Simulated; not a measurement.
## PbS: single-point calculation

- system: PbS (2 atoms in the cell)
- method: DFT, PBEsol, plane waves, PAW, no spin polarisation

The structure derives from an entry of the Crystallography Open Database. The geometry comes from this level: r2scan-rvv10. It belongs to a series of runs on one base structure; here: scf.occupations = methfessel_paxton 0.5.

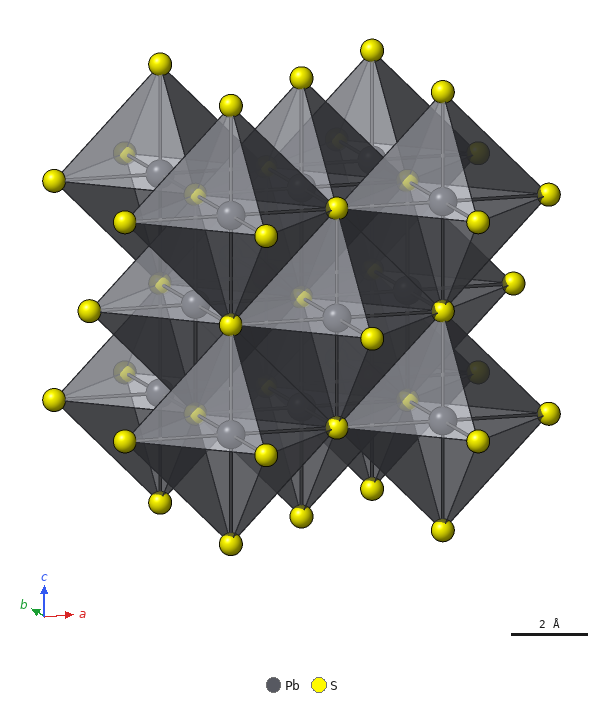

**Figure 1.** The structure (polyhedral view of the cell 4 times as large as that of the calculation, set on its symmetry axes, seen at an oblique angle; polyhedra are completed across the faces of the cell). An atom can appear more than once, as a periodic image.

**Input**
```yaml
crystal:
  lattice:
    - [0.0, 2.9705683269, 2.9705683269]
    - [2.9705683269, 0.0, 2.9705683269]
    - [2.9705683269, 2.9705683269, 0.0]
  atoms:
    - { symbol: Pb, position: [0.0, 0.0, 0.0] }
    - { symbol: S, position: [0.5, 0.5, 0.5] }
kpoints:
  mp_grid: { grid: [6, 6, 6] }
hamiltonian:
  xc: pbesol
scf:
  occupations: { method: methfessel_paxton, width: 0.5 }
  n_extra_bands: 4
output:
  forces: true
  stress: true
  eigenvalues: true
```

Run on 4 threads of Arm Neoverse N1, 112 GiB of memory available, shared host.

Run as:
```bash
dft run input.yaml --threads 4 --pin off --max-ram 3686MiB --backend cpu --events-out ev --progress --plain --runs-dir out
```

**What the program printed**
```
scf.n_extra_bands = 4 over 10 filled bands (N_el = 20.0): the run solves 14 bands
Engine: dft, aarch64-unknown-linux-gnu
Pseudopotentials: kind: paw
Pseudopotential: Pb, paw, valence charge 14, recommended cutoff 420 eV (normal), Pb.paw
Pseudopotential: S, paw, valence charge 6, recommended cutoff 420 eV (normal), S.paw
Functional definition: PBEsol
  exchange = pbesol_x
  correlation = pbesol_c
Crystal: 2 atoms, lattice volume = 52.426 Å³
Basis set: ecut = 420 eV, 965 PW (Γ), exchange–correlation on 60×60×60 points (8 copies of the dense FFT grid, shifted against one another)
Bands: 14, of which v1, the nominal top of the filled ones, is band 10 counted from 1 (9 counted from 0)
Symmetry: 48 space group operations
Space group: Fm-3m (ITA 225), of the structure as read, at distance tolerance 3.7e-5 Å
k-points: 16 of 216
Non-local potential: Pb, projectors of the file, l = 0: 2, l = 1: 2, l = 2: 2, l = 3: 2
Non-local potential: S, projectors of the file, l = 0: 2, l = 1: 2, l = 2: 2
PAW form: soft (Blöchl's): semilocal exchange-correlation on the pseudo side does not see the compensation charge
PAW frozen core: Pb, regenerated for the run's functional, and the local potential with it (the file was generated under x = pbe(κ = 0.804, μ = 0.2195149727645171), c = pbe(β = 0.06672455060314922))
PAW frozen core: S, regenerated for the run's functional, and the local potential with it (the file was generated under x = pbe(κ = 0.804, μ = 0.2195149727645171), c = pbe(β = 0.06672455060314922))
PAW one-centre angular grid: Pb, 590 points (default); XC on 64 Gauss nodes
PAW one-centre angular grid: S, 110 points (default); XC on 64 Gauss nodes
Initial density: superposition of atomic densities (neutral atoms: chi_scale 0, normalization atom), corrected by the library's trained network
Initial wavefunctions: pseudopotential atomic-orbital guess
Functional: x = pbesol(κ = 0.804, μ = 0.12345679012345678), c = pbesol(β = 0.046)
SCF iter   1: F=—  HF=-12640.930637 eV  |F-HF|=—  |Δ(HF+E_count)|=         —  Δρ=4.36e-3  dr2=1.93e-2  ethr=1.77e-3  ⟨swp⟩=5.1  Hψ=1171  notcnv=0
preconditioner: auto → none  [insulator: Δε(μ)=0.717 eV  Ē_g=15.338 eV  σ=0.500 eV  W_gap=0.57  n_scr=14 (ndim 8)  ℏωp=22.9 eV  f_vac=0.000  D(μ)=0.05/eV (n_scr^D=0)  ε∞_Penn≈3.2]
SCF iter   2: F=—  HF=-12640.924549 eV  |F-HF|=—  |Δ(HF+E_count)|=   6.09e-3  S|Δr|=    0.00e0  Δρ=1.86e-3  dr2=3.63e-3  ethr=9.64e-5  ⟨swp⟩=1.6  Hψ=371  notcnv=0
SCF iter   3: F=—  HF=-12640.923612 eV  |F-HF|=—  |Δ(HF+E_count)|=   9.37e-4  S|Δr|=    0.00e0  Δρ=2.62e-4  dr2=4.54e-5  ethr=1.81e-5  ⟨swp⟩=2.0  Hψ=274  notcnv=0
SCF iter   4: F=—  HF=-12640.923610 eV  |F-HF|=—  |Δ(HF+E_count)|=   2.45e-6  S|Δr|=    0.00e0  Δρ=1.86e-4  dr2=2.03e-5  ethr=2.27e-7  ⟨swp⟩=2.1  Hψ=387  notcnv=0
SCF iter   5: F=—  HF=-12640.923600 eV  |F-HF|=—  |Δ(HF+E_count)|=   1.01e-5  S|Δr|=    0.00e0  Δρ=4.70e-5  dr2=1.32e-6  ethr=1.02e-7  ⟨swp⟩=2.0  Hψ=336  notcnv=0
SCF iter   6: F=-12640.923599 eV  HF=-12640.923599 eV  |F-HF|=1.93e-8  |Δ(HF+E_count)|=   6.73e-7  S|Δr|=    0.00e0  Δρ=6.28e-6  dr2=2.15e-8  ethr=5.00e-10  ⟨swp⟩=4.4  Hψ=1206  notcnv=0
SCF 1 converged in 6 iterations: F = -12640.923599 eV  dr2 = 2.15e-8
  greatest PAW one-centre occupation: 0.981 electrons in one spin orbital (limit 2), on the Pb atom at site 0 (counted from 0), in its partial waves of l = 2
SCF converged after 6 iterations
Stability not checked: this state was not tested for a lower state beside it, because cold or Methfessel-Paxton smearing, or corrected tetrahedra, fill the levels in a way that the test cannot read (fill_not_monotonic; see scf.lower_state_search)
Free energy (F): -12640.923599 eV
Harris-Foulkes:  -12640.923599 eV  (|F-HF|=1.93e-8)
Internal energy: -12640.933785 eV  (E = F + TS)
E sigma→0 (E₀):  -12640.926146 eV
Entropy (-TS):   0.010186 eV (5.093 meV/atom)
Fermi energy:    8.250132 eV
Step filling:    the computed levels leave a gap of 0.2693 eV = 0.5 smearing widths at the electron count; against every level under it full and every level over it empty, smearing changes F+E_penalty+E_count by +0.459 meV and its σ→0 estimate by -2.088 meV
--- Per-component energies (eV) ---
  E_band       = -58.670486
  E_kinetic    = 392.891693
  E_local      = -1226.154979  (includes V_loc(G=0)·N_el)
  E_nonlocal   = 380.795591
  E_hartree    = 475.116906
  E_xc         = -315.342910
  E_vxc        = -220.173407  (∫ρ·V_xc dr)
  E_paw        = -10837.462499  (= ΣΔE_a)
  E_vpaw       = -336.269412  (= ΣTr[D̂ρ^β])
  E_aug_tail   = 0.000052  (compensation charges beyond the density's cutoff)
  E_ewald      = -1510.901706
  E_core_change = 0.124066  (= ΣΔE_core)
  E_smearing   = 0.010186  (= −TS)
  E_closure    = 0.000000  (closes the sum)
  Σ components = -12640.923599   (vs F -12640.923599, Δ=0.00e0)
--- Forces (eV/Å), atoms counted from 1 ---
  atom   1  Pb    -0.00000000     0.00000000     0.00000000
  atom   2  S      0.00000000    -0.00000000     0.00000000
  max |Σ_I F_I| component: 4.67e-30 eV/Å
--- Stress (GPa, compression-positive) ---
       -1.284120       0.000000      -0.000000
       -0.000000      -1.284120      -0.000000
        0.000000       0.000000      -1.284120
  P = ⅓ Tr σ = -1.2841 GPa (-12.841 kbar)
--- Band table (eV; the first three rows and the last of 16) ---
  k-point 0: bands = ["-8.5147", "-8.5147", "-8.5147", "-8.5025", "-8.5025", "-5.3275", "2.1744", "6.0830", "6.0830", "6.0830", "13.3847", "13.3847", "13.3848", "14.8512"]
  k-point 1: bands = ["-8.5141", "-8.5141", "-8.5136", "-8.4993", "-8.4993", "-5.0930", "1.4345", "6.1561", "6.1561", "6.6183", "11.5668", "12.1884", "12.1884", "14.7690"]
  k-point 2: bands = ["-8.5280", "-8.5280", "-8.5121", "-8.4778", "-8.4778", "-4.4966", "0.0978", "6.3463", "6.3463", "7.4832", "9.6280", "10.7313", "10.7313", "15.4452"]
  k-point 15: bands = ["-8.6254", "-8.5197", "-8.4933", "-8.4761", "-8.4533", "-3.6139", "0.4304", "3.3894", "4.2593", "6.4367", "11.3359", "12.3953", "13.2607", "15.0179"]
```

**Key numbers**

| quantity | value |
| --- | --- |
| outcome | converged |
| space group (tolerance 0.01 Å) | Fm-3m (225) |
| electrons treated | 20 |
| free energy | −12640.9236 eV |
| Fermi energy | 8.250 eV |
| band gap | 0.27 eV |
| pressure | −1.28 GPa |
| largest force (length of the vector) | under 0.001 eV/Å |
| wall time | 0.75 s (CPU time 1.9 s) |
| peak memory | 0.3 GiB |

**Notes**

Settings chosen away from the usual ones: scf.occupations = methfessel_paxton 0.5. Spin–orbit coupling is left out, which matters for Pb.
